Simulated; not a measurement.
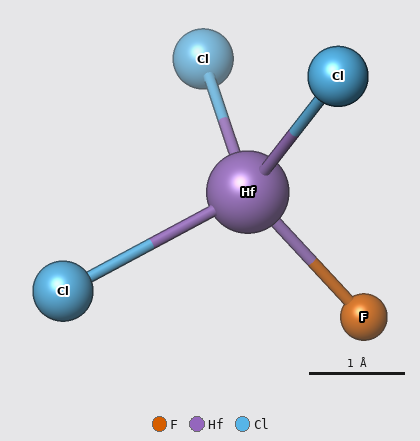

Figure 1. The input geometry (ball-and-stick view, seen at an oblique angle). Sticks mark near contacts.

Molecular dynamics of HfCl3F

- system: HfCl3F, SMILES [F][Hf]([Cl])([Cl])[Cl]
- method: RKS r2SCAN/def2-SVP

The geometry comes from this level: PBE0-D4/def2-TZVP.

**Output**
```
Functional definition: r2SCAN
  name "r2SCAN"
  cite "Furness, Kaplan, Ning, Perdew & Sun, J. Phys. Chem. Lett. 11, 8208 (2020) doi:10.1021/acs.jpclett.0c02405"
  cite "Furness, Kaplan, Ning, Perdew & Sun, J. Phys. Chem. Lett. 11, 9248 (2020) doi:10.1021/acs.jpclett.0c03077"
  parent r2scan
  parameter k0 = 0.174
  parameter k1 = 0.065
  parameter a1 = 4.9479
  exchange = r2scan_x(k0 = k0, k1 = k1, a1 = a1)
  correlation = r2scan_c
1047 factors; their error is unknown
mean field evaluation 1: about -41581.7065 eV, gradient 3.7e1 eV
mean field evaluation 2: about -41558.1474 eV, gradient 1.3e2 eV
mean field evaluation 4: about -41584.1184 eV, gradient 4.1e0 eV
mean field evaluation 8: about -41584.0564 eV, gradient 2.8e-1 eV
mean field evaluation 16: about -41584.0565 eV, gradient 2.6e-5 eV
mean field -41584.05651305 eV, -1528.1858901688 hartree, gradient 2.6e-5 eV, S^2 0.000000; 0 other end points of the search recorded, 0 dependent functions left out
the calculation of the forces begins
reference -41584.05653935 eV, -1528.1858911351 hartree; 36, 36 occupied and 64, 64 virtual orbitals, 1047 factors
md step     0: t =     0.00 fs  T =   300.0 K  F+E_penalty+E_count = -41584.05651305 eV  E_kin = 0.116334 eV  conserved = -41583.94017905 eV  (28 SCF iters)
these checks for a lower state are left out or cut short: starts, cluster_reference, orbital_swaps, neighbouring_geometries, increment
1047 factors; their error is unknown
mean field -41584.05597889 eV, -1528.1858705385 hartree, gradient 7.1e-6 eV, S^2 0.000000; 0 other end points of the search recorded, 0 dependent functions left out
[... from here on the field's lines of each further geometry are left out, up to the last ...]
md step     1: t =     0.50 fs  T =   298.6 K  F+E_penalty+E_count = -41584.05597889 eV  E_kin = 0.115800 eV  conserved = -41583.94017879 eV  (33 SCF iters)
md step     2: t =     1.00 fs  T =   297.1 K  F+E_penalty+E_count = -41584.05537263 eV  E_kin = 0.115194 eV  conserved = -41583.94017852 eV  (32 SCF iters)
md step     3: t =     1.50 fs  T =   295.3 K  F+E_penalty+E_count = -41584.05469871 eV  E_kin = 0.114521 eV  conserved = -41583.94017824 eV  (33 SCF iters)
md step     4: t =     2.00 fs  T =   293.4 K  F+E_penalty+E_count = -41584.05396159 eV  E_kin = 0.113784 eV  conserved = -41583.94017797 eV  (33 SCF iters)
md step     5: t =     2.50 fs  T =   291.4 K  F+E_penalty+E_count = -41584.05316572 eV  E_kin = 0.112989 eV  conserved = -41583.94017770 eV  (33 SCF iters)
md step     6: t =     3.00 fs  T =   289.2 K  F+E_penalty+E_count = -41584.05231557 eV  E_kin = 0.112139 eV  conserved = -41583.94017743 eV  (33 SCF iters)
md step     7: t =     3.50 fs  T =   286.9 K  F+E_penalty+E_count = -41584.05141553 eV  E_kin = 0.111240 eV  conserved = -41583.94017717 eV  (33 SCF iters)
md step     8: t =     4.00 fs  T =   284.4 K  F+E_penalty+E_count = -41584.05046992 eV  E_kin = 0.110296 eV  conserved = -41583.94017691 eV  (33 SCF iters)
md step     9: t =     4.50 fs  T =   281.9 K  F+E_penalty+E_count = -41584.04948299 eV  E_kin = 0.109310 eV  conserved = -41583.94017665 eV  (33 SCF iters)
md step    10: t =     5.00 fs  T =   279.3 K  F+E_penalty+E_count = -41584.04845889 eV  E_kin = 0.108288 eV  conserved = -41583.94017641 eV  (33 SCF iters)
md step    11: t =     5.50 fs  T =   276.5 K  F+E_penalty+E_count = -41584.04740163 eV  E_kin = 0.107233 eV  conserved = -41583.94017617 eV  (33 SCF iters)
md step    12: t =     6.00 fs  T =   273.7 K  F+E_penalty+E_count = -41584.04631512 eV  E_kin = 0.106149 eV  conserved = -41583.94017594 eV  (33 SCF iters)
md step    13: t =     6.50 fs  T =   270.9 K  F+E_penalty+E_count = -41584.04520318 eV  E_kin = 0.105040 eV  conserved = -41583.94017571 eV  (33 SCF iters)
md step    14: t =     7.00 fs  T =   268.0 K  F+E_penalty+E_count = -41584.04406959 eV  E_kin = 0.103909 eV  conserved = -41583.94017563 eV  (33 SCF iters)
md step    15: t =     7.50 fs  T =   265.0 K  F+E_penalty+E_count = -41584.04291769 eV  E_kin = 0.102761 eV  conserved = -41583.94017541 eV  (33 SCF iters)
md step    16: t =     8.00 fs  T =   262.0 K  F+E_penalty+E_count = -41584.04175103 eV  E_kin = 0.101599 eV  conserved = -41583.94017514 eV  (33 SCF iters)
md step    17: t =     8.50 fs  T =   259.0 K  F+E_penalty+E_count = -41584.04057316 eV  E_kin = 0.100426 eV  conserved = -41583.94017493 eV  (50 SCF iters)
md step    18: t =     9.00 fs  T =   255.9 K  F+E_penalty+E_count = -41584.03938734 eV  E_kin = 0.099246 eV  conserved = -41583.94017473 eV  (33 SCF iters)
md step    19: t =     9.50 fs  T =   252.9 K  F+E_penalty+E_count = -41584.03819690 eV  E_kin = 0.098062 eV  conserved = -41583.94017453 eV  (33 SCF iters)
the calculation of the forces begins
reference -41584.03703137 eV, -1528.1851742303 hartree; 36, 36 occupied and 64, 64 virtual orbitals, 1047 factors
1047 factors; their error is unknown
mean field evaluation 192: about -41584.1199 eV, gradient 2.0e0 eV
mean field -41584.03700509 eV, -1528.1851732643 hartree, gradient 7.0e-6 eV, S^2 0.000000; 1 other end points of the search recorded, 0 dependent functions left out
the calculation of the forces begins
reference -41584.03703137 eV, -1528.1851742303 hartree; 36, 36 occupied and 64, 64 virtual orbitals, 1047 factors
md step    20: t =    10.00 fs  T =   249.8 K  F+E_penalty+E_count = -41584.03700509 eV  E_kin = 0.096877 eV  conserved = -41583.94017433 eV  (50 SCF iters)
```

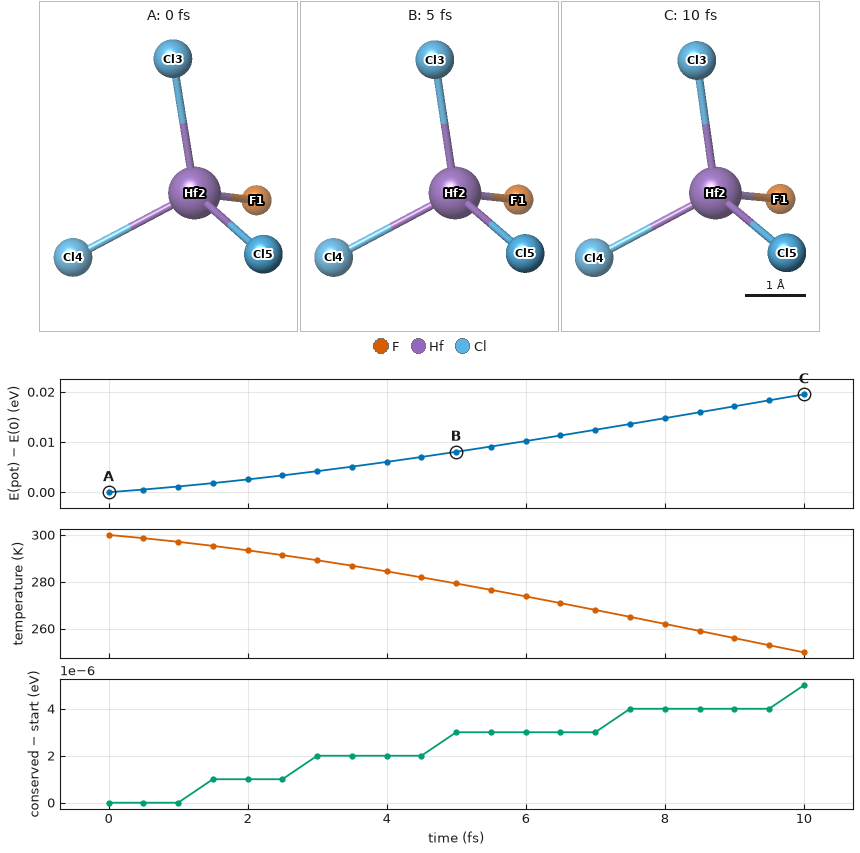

Figure 2. Frames of the molecular dynamics (ball-and-stick, seen at a tilt) above the curves, on which the letters mark them. The trajectory kept here has 21 frames over 10 fs. The temperature starts at 300 K, ranges from 250 to 300 K and averages 265 K over the second half. The potential energy ends 0.020 eV above its first value. The conserved quantity stays within 5e-06 eV. After an unweighted best fit of the last frame on the first, the root-mean-square displacement is 0.03 Å.

```
Total energy: -41584.03703137 eV, -1528.1851742303 hartree
Atom 0 at    -0.385818    -0.281189     1.888293 Å, force    -0.101819    -0.084077     0.245518 eV/Å
Atom 1 at    -0.014352    -0.035214     0.056223 Å, force    -0.240551     0.791164     0.156434 eV/Å
Atom 2 at     1.820075    -1.302589    -0.468508 Å, force     0.658723    -0.514433    -0.213618 eV/Å
Atom 3 at    -1.851564    -0.633736    -1.234556 Å, force    -0.266398    -0.106704    -0.173183 eV/Å
Atom 4 at     0.531413     2.226198    -0.247424 Å, force    -0.049955    -0.085950    -0.015151 eV/Å
Dipole moment:    -0.006553    -0.063652    -0.021516 e Å
```

**Trajectory as extended XYZ (Å, eV, eV/Å), 18 of the 21 frames kept, from step=0 to step=20**
```
5
Properties=species:S:1:pos:R:3:forces:R:3 step=0 time_fs=0.0 energy=-41584.05651 temperature=300.0
F    -0.4272   -0.2988    1.8767   -0.0910  -0.0589   0.3914
Hf   -0.0068   -0.0255    0.0637    0.0367   0.0255  -0.1627
Cl    1.8266   -1.3426   -0.4894    0.2167  -0.1588  -0.0563
Cl   -1.8404   -0.6267   -1.2318   -0.2198  -0.0726  -0.1438
Cl    0.4976    2.2200   -0.2606    0.0573   0.2648  -0.0286
5
Properties=species:S:1:pos:R:3:forces:R:3 step=1 time_fs=0.5 energy=-41584.05598 temperature=298.6
F    -0.4250   -0.2978    1.8768   -0.0953  -0.0629   0.4017
Hf   -0.0071   -0.0261    0.0633    0.0257   0.0701  -0.1611
Cl    1.8261   -1.3404   -0.4882    0.2427  -0.1800  -0.0654
Cl   -1.8408   -0.6270   -1.2318   -0.2256  -0.0755  -0.1474
Cl    0.4992    2.2202   -0.2599    0.0525   0.2483  -0.0278
5
Properties=species:S:1:pos:R:3:forces:R:3 step=2 time_fs=1.0 energy=-41584.05537 temperature=297.1
F    -0.4228   -0.2969    1.8769   -0.0992  -0.0666   0.4102
Hf   -0.0075   -0.0266    0.0629    0.0140   0.1144  -0.1580
Cl    1.8255   -1.3382   -0.4871    0.2685  -0.2011  -0.0744
Cl   -1.8412   -0.6273   -1.2319   -0.2310  -0.0784  -0.1508
Cl    0.5009    2.2204   -0.2592    0.0477   0.2316  -0.0270
5
Properties=species:S:1:pos:R:3:forces:R:3 step=4 time_fs=2.0 energy=-41584.05396 temperature=293.4
F    -0.4185   -0.2950    1.8773   -0.1057  -0.0731   0.4216
Hf   -0.0082   -0.0276    0.0622   -0.0107   0.2020  -0.1468
Cl    1.8244   -1.3339   -0.4849    0.3197  -0.2426  -0.0923
Cl   -1.8421   -0.6279   -1.2320   -0.2409  -0.0837  -0.1571
Cl    0.5043    2.2210   -0.2579    0.0376   0.1973  -0.0253
5
Properties=species:S:1:pos:R:3:forces:R:3 step=5 time_fs=2.5 energy=-41584.05317 temperature=291.4
F    -0.4163   -0.2940    1.8777   -0.1083  -0.0759   0.4244
Hf   -0.0086   -0.0282    0.0618   -0.0238   0.2452  -0.1388
Cl    1.8239   -1.3318   -0.4838    0.3449  -0.2630  -0.1012
Cl   -1.8425   -0.6282   -1.2321   -0.2453  -0.0862  -0.1599
Cl    0.5060    2.2212   -0.2572    0.0325   0.1799  -0.0245
5
Properties=species:S:1:pos:R:3:forces:R:3 step=6 time_fs=3.0 energy=-41584.05232 temperature=289.2
F    -0.4142   -0.2931    1.8780   -0.1104  -0.0784   0.4252
Hf   -0.0090   -0.0287    0.0615   -0.0373   0.2877  -0.1291
Cl    1.8234   -1.3297   -0.4827    0.3699  -0.2831  -0.1099
Cl   -1.8430   -0.6286   -1.2322   -0.2494  -0.0885  -0.1625
Cl    0.5077    2.2215   -0.2566    0.0273   0.1623  -0.0237
5
Properties=species:S:1:pos:R:3:forces:R:3 step=7 time_fs=3.5 energy=-41584.05142 temperature=286.9
F    -0.4121   -0.2922    1.8784   -0.1122  -0.0806   0.4241
Hf   -0.0094   -0.0292    0.0611   -0.0512   0.3297  -0.1177
Cl    1.8230   -1.3276   -0.4816    0.3944  -0.3029  -0.1185
Cl   -1.8435   -0.6289   -1.2323   -0.2531  -0.0908  -0.1649
Cl    0.5094    2.2218   -0.2559    0.0221   0.1445  -0.0230
5
Properties=species:S:1:pos:R:3:forces:R:3 step=8 time_fs=4.0 energy=-41584.05047 temperature=284.4
F    -0.4100   -0.2913    1.8789   -0.1134  -0.0825   0.4210
Hf   -0.0097   -0.0297    0.0607   -0.0654   0.3710  -0.1047
Cl    1.8226   -1.3255   -0.4806    0.4186  -0.3223  -0.1270
Cl   -1.8440   -0.6292   -1.2324   -0.2565  -0.0929  -0.1670
Cl    0.5111    2.2221   -0.2552    0.0167   0.1267  -0.0222
5
Properties=species:S:1:pos:R:3:forces:R:3 step=9 time_fs=4.5 energy=-41584.04948 temperature=281.9
F    -0.4079   -0.2904    1.8794   -0.1143  -0.0840   0.4159
Hf   -0.0101   -0.0302    0.0604   -0.0799   0.4115  -0.0902
Cl    1.8222   -1.3234   -0.4795    0.4423  -0.3414  -0.1354
Cl   -1.8445   -0.6296   -1.2325   -0.2594  -0.0948  -0.1689
Cl    0.5128    2.2225   -0.2546    0.0113   0.1088  -0.0215
5
Properties=species:S:1:pos:R:3:forces:R:3 step=11 time_fs=5.5 energy=-41584.04740 temperature=276.5
F    -0.4037   -0.2886    1.8806   -0.1149  -0.0863   0.4001
Hf   -0.0109   -0.0312    0.0596   -0.1095   0.4900  -0.0564
Cl    1.8215   -1.3194   -0.4774    0.4882  -0.3781  -0.1516
Cl   -1.8457   -0.6303   -1.2327   -0.2642  -0.0983  -0.1720
Cl    0.5162    2.2231   -0.2533    0.0004   0.0728  -0.0201
5
Properties=species:S:1:pos:R:3:forces:R:3 step=12 time_fs=6.0 energy=-41584.04631 temperature=273.7
F    -0.4017   -0.2877    1.8813   -0.1146  -0.0871   0.3894
Hf   -0.0112   -0.0317    0.0592   -0.1245   0.5278  -0.0374
Cl    1.8212   -1.3174   -0.4764    0.5103  -0.3957  -0.1594
Cl   -1.8462   -0.6306   -1.2329   -0.2661  -0.0999  -0.1732
Cl    0.5179    2.2235   -0.2526   -0.0051   0.0548  -0.0194
5
Properties=species:S:1:pos:R:3:forces:R:3 step=13 time_fs=6.5 energy=-41584.04520 temperature=270.9
F    -0.3996   -0.2869    1.8820   -0.1140  -0.0875   0.3769
Hf   -0.0116   -0.0321    0.0589   -0.1396   0.5647  -0.0170
Cl    1.8209   -1.3154   -0.4753    0.5317  -0.4127  -0.1671
Cl   -1.8468   -0.6310   -1.2331   -0.2675  -0.1013  -0.1741
Cl    0.5196    2.2238   -0.2520   -0.0106   0.0368  -0.0188
5
Properties=species:S:1:pos:R:3:forces:R:3 step=14 time_fs=7.0 energy=-41584.04407 temperature=268.0
F    -0.3976   -0.2860    1.8828   -0.1130  -0.0877   0.3627
Hf   -0.0120   -0.0326    0.0585   -0.1546   0.6006   0.0047
Cl    1.8206   -1.3135   -0.4743    0.5523  -0.4292  -0.1745
Cl   -1.8475   -0.6313   -1.2332   -0.2685  -0.1025  -0.1747
Cl    0.5213    2.2241   -0.2513   -0.0162   0.0189  -0.0181
5
Properties=species:S:1:pos:R:3:forces:R:3 step=15 time_fs=7.5 energy=-41584.04292 temperature=265.0
F    -0.3956   -0.2852    1.8836   -0.1118  -0.0877   0.3468
Hf   -0.0124   -0.0331    0.0581   -0.1695   0.6353   0.0276
Cl    1.8204   -1.3116   -0.4733    0.5723  -0.4451  -0.1817
Cl   -1.8481   -0.6317   -1.2334   -0.2692  -0.1036  -0.1751
Cl    0.5230    2.2245   -0.2507   -0.0218   0.0011  -0.0176
5
Properties=species:S:1:pos:R:3:forces:R:3 step=16 time_fs=8.0 energy=-41584.04175 temperature=262.0
F    -0.3936   -0.2844    1.8845   -0.1102  -0.0874   0.3293
Hf   -0.0128   -0.0335    0.0577   -0.1843   0.6689   0.0515
Cl    1.8203   -1.3097   -0.4723    0.5914  -0.4604  -0.1886
Cl   -1.8488   -0.6321   -1.2336   -0.2694  -0.1045  -0.1753
Cl    0.5247    2.2248   -0.2500   -0.0274  -0.0166  -0.0170
5
Properties=species:S:1:pos:R:3:forces:R:3 step=18 time_fs=9.0 energy=-41584.03939 temperature=255.9
F    -0.3897   -0.2828    1.8863   -0.1064  -0.0861   0.2900
Hf   -0.0136   -0.0344    0.0570   -0.2132   0.7326   0.1024
Cl    1.8201   -1.3061   -0.4704    0.6270  -0.4889  -0.2017
Cl   -1.8501   -0.6329   -1.2341   -0.2687  -0.1059  -0.1748
Cl    0.5280    2.2255   -0.2487   -0.0387  -0.0516  -0.0160
5
Properties=species:S:1:pos:R:3:forces:R:3 step=19 time_fs=9.5 energy=-41584.03820 temperature=252.9
F    -0.3878   -0.2820    1.8873   -0.1042  -0.0852   0.2684
Hf   -0.0140   -0.0348    0.0566   -0.2271   0.7625   0.1291
Cl    1.8201   -1.3043   -0.4694    0.6433  -0.5020  -0.2078
Cl   -1.8508   -0.6333   -1.2343   -0.2677  -0.1064  -0.1741
Cl    0.5297    2.2259   -0.2481   -0.0443  -0.0689  -0.0156
5
Properties=species:S:1:pos:R:3:forces:R:3 step=20 time_fs=10.0 energy=-41584.03700 temperature=249.8
F    -0.3858   -0.2812    1.8883   -0.1018  -0.0841   0.2455
Hf   -0.0144   -0.0352    0.0562   -0.2406   0.7912   0.1564
Cl    1.8201   -1.3026   -0.4685    0.6587  -0.5144  -0.2136
Cl   -1.8516   -0.6337   -1.2346   -0.2664  -0.1067  -0.1732
Cl    0.5314    2.2262   -0.2474   -0.0500  -0.0859  -0.0152
```

The run was set up as follows.

**Input**
```yaml
crystal:
  periodic: [false, false, false]
  atoms:
    - {symbol: F, position_ang: [-0.427172, -0.298812, 1.876661]}
    - {symbol: Hf, position_ang: [-0.006753, -0.025550, 0.063665]}
    - {symbol: Cl, position_ang: [1.826649, -1.342608, -0.489354]}
    - {symbol: Cl, position_ang: [-1.840392, -0.626715, -1.231803]}
    - {symbol: Cl, position_ang: [0.497568, 2.219985, -0.260569]}
basis:
  gaussian: {orbitals: def2-SVP}
hamiltonian: {xc: {name: r2SCAN}}
md: {timestep: 0.5 fs, n_steps: 20, ensemble: nvt_nose_hoover, temperature: 300, initial_velocities: maxwell_boltzmann, seed: 640}
```

Launch command:
```bash
dft run in.yaml --threads 4 --pin off --events-out ev --progress --plain --max-ram 10444MiB
```

**Summary**

| quantity | value |
| --- | --- |
| outcome | finished |
| mean temperature over the second half | 265 K |
| trajectory | 20 steps, 10 fs |
| ensemble | nvt_nose_hoover |
| temperature in the input | 300 K |
| time step | 0.5 fs |
| potential energy (last step) | −41584.0370 eV |
| SCF solution under orbital rotations (last step) | stable |
| largest force (length of the vector) (last step) | 0.863 eV/Å |
| dipole moment (last step) | 0.32 D |
| hardware | 4 threads of Intel Xeon, 15 GiB of memory available, shared host |
| wall time | 37 s (CPU time 2.3 min) |
| peak memory | 0.41 GiB |

**Notes**

So short a trajectory is not equilibrated.
